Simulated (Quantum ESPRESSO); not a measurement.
# The P K absorption edge of CdPS₃

CdPS₃ (space group R3, No. 146), with a = 6.224 Å and c = 19.490 Å. Nearest to the absorbing atom are three S at 2.02 Å and one P at 2.23 Å. The P K edge was computed with LDA in Quantum ESPRESSO's XSpectra, from dipole transitions into the empty bands. One of the 10 atoms of the repeated cell carries a full core hole. The lines are broadened by a Lorentzian of 0.4 eV half width that widens to 1.75 eV at 25 eV.

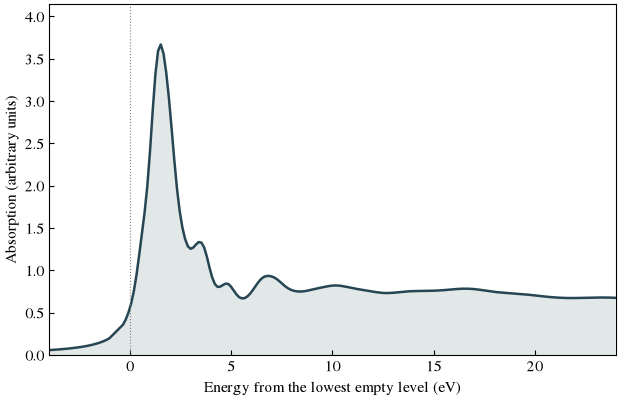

Since the electron starts in a 1s level, only empty states of p character at the P atom show. The curve peaks 1.5 eV above the lowest empty level; further maxima stand at 3.4 eV, 4.8 eV, 6.8 eV, 10.2 eV and 16.6 eV. It climbs through half its greatest height at 0.8 eV. The cell is small for a core hole: its images are 6.2 Å away. This is one of two inequivalent P sites, and a measured spectrum would be the sum over all.

Wall times of the underlying runs (LDA, CdPS3, 10 atoms, cutoff 40 Ry), all on 4 MPI ranks of Arm Neoverse V2, shared host:

| program | run | k-mesh | core hole | wall time |
| --- | --- | --- | --- | --- |
| Quantum ESPRESSO's pw.x | SCF | 5×5×5 | – | 54 s |
| Quantum ESPRESSO's pw.x | SCF | 4×4×4 | FCH | 37 s |
| Quantum ESPRESSO's xspectra.x | absorption spectrum | 5×5×5 | FCH | 2.2 min |

Each time is that of one step. Some steps read the files of earlier runs, which need not all be listed here.

[This study's Quantum ESPRESSO runs used version 7.5.]
